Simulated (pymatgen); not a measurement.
# TiS₂ seen with X-rays and with neutrons

TiS₂, cubic, space group Fd3̄m (No. 227); a = 9.808 Å (computed by DFT). The two patterns below are simulations from the same structure, for Cu Kα₁ radiation (1.5406 Å) and neutrons of 1.622 Å (without magnetic scattering). The axis Q = 4π sin θ/λ doesn’t depend on the wavelength, so lines of the same planes stand at the same place.

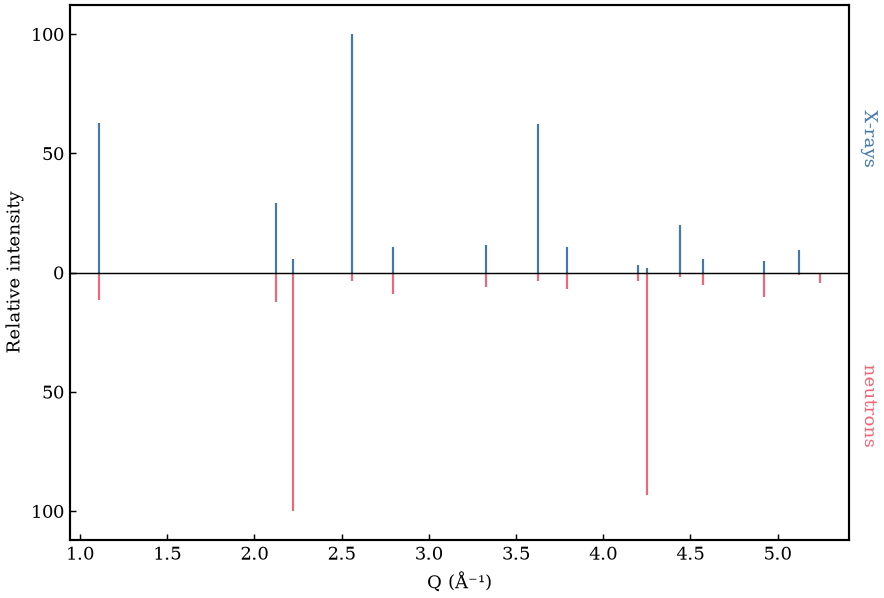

In the range that both cover, (400) (d = 2.452 Å) is the strongest line with X-rays and (222) (d = 2.832 Å) with neutrons. (222) goes from 6 % with X-rays to 100 % with neutrons. (400) goes from 100 % with X-rays to 3 % with neutrons. X-rays scatter from electrons, so Ti with 22 of them outweighs S with 16, and the atoms' scattering falls off towards high Q. Neutrons scatter from nuclei, without such a fall-off, and with scattering lengths that have nothing to do with the number of electrons: −3.4 fm for Ti and 2.8 fm for S. The negative sign of Ti means a phase opposite to that of the other nuclei. Both patterns are scaled to their strongest line in the range shown; lines under about 1 % are missing. This is not the usual form of TiS₂, which has the space group P3̄m1.

Measured cost of the runs behind these results (pymatgen, TiS2), all on 1 thread of Arm Neoverse V2, shared host:

| run | wall time |
| --- | --- |
| X-ray powder pattern | 1.6 s |
| neutron powder pattern | 1.6 s |
